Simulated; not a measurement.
# Valence spectra of MoTe₂ from ultraviolet to X-rays

MoTe₂ in the hexagonal space group P6₃/mmc, a = 3.518 Å and c = 13.974 Å. Computed with PBEsol (a plane-wave cutoff of 420 eV and 12 × 12 × 2 k-points); the density of states was taken on 12 × 12 × 4 k-points. Each shell's density of states is weighted with its atomic cross section and broadened (Gaussian of 0.2 eV, Lorentzian of 0.2 eV growing by 0.08 eV per eV of depth).

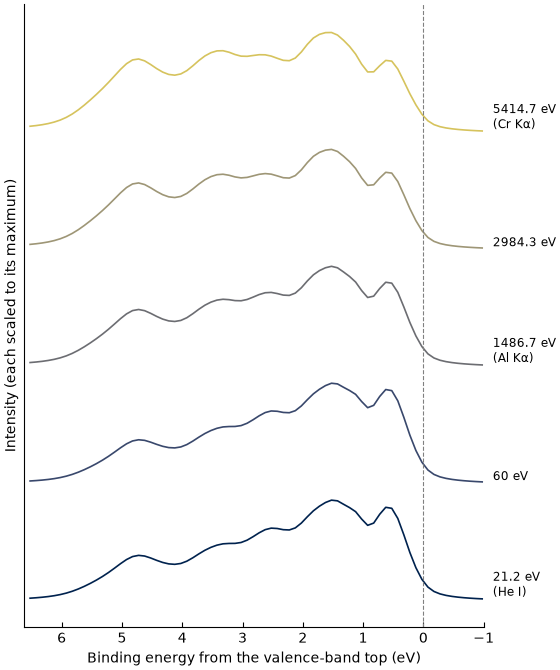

Shares of the plotted intensity:

| photon energy | Te 5p (%) | Mo 4d (%) | Te 5s (%) |
| --- | --- | --- | --- |
| 21.2 eV (He I) | 29 | 71 | 0 |
| 60 eV | 23 | 74 | 2 |
| 1486.7 eV (Al Kα) | 50 | 45 | 4 |
| 2984.3 eV | 66 | 27 | 6 |
| 5414.7 eV (Cr Kα) | 75 | 15 | 9 |

Te 5p gives 29 % of the plotted intensity at 21.2 eV and 75 % at 5414.7 eV. Another strong line lies outside the plot: Te 5s at 10.9 eV (with 2984.3 and 5414.7 eV photons).

Measured spectra hold satellites and a background too, and their peaks are shifted by self-energy effects. Spin–orbit coupling is left out; with Te it would split and shift some states.

Measured cost: 12 s on 4 threads of Arm Neoverse V1, shared host (SCF and DOS, PBEsol, Te2Mo, 6 atoms, k-mesh 12×12×2, cutoff 420 eV, dense mesh 12×12×4).
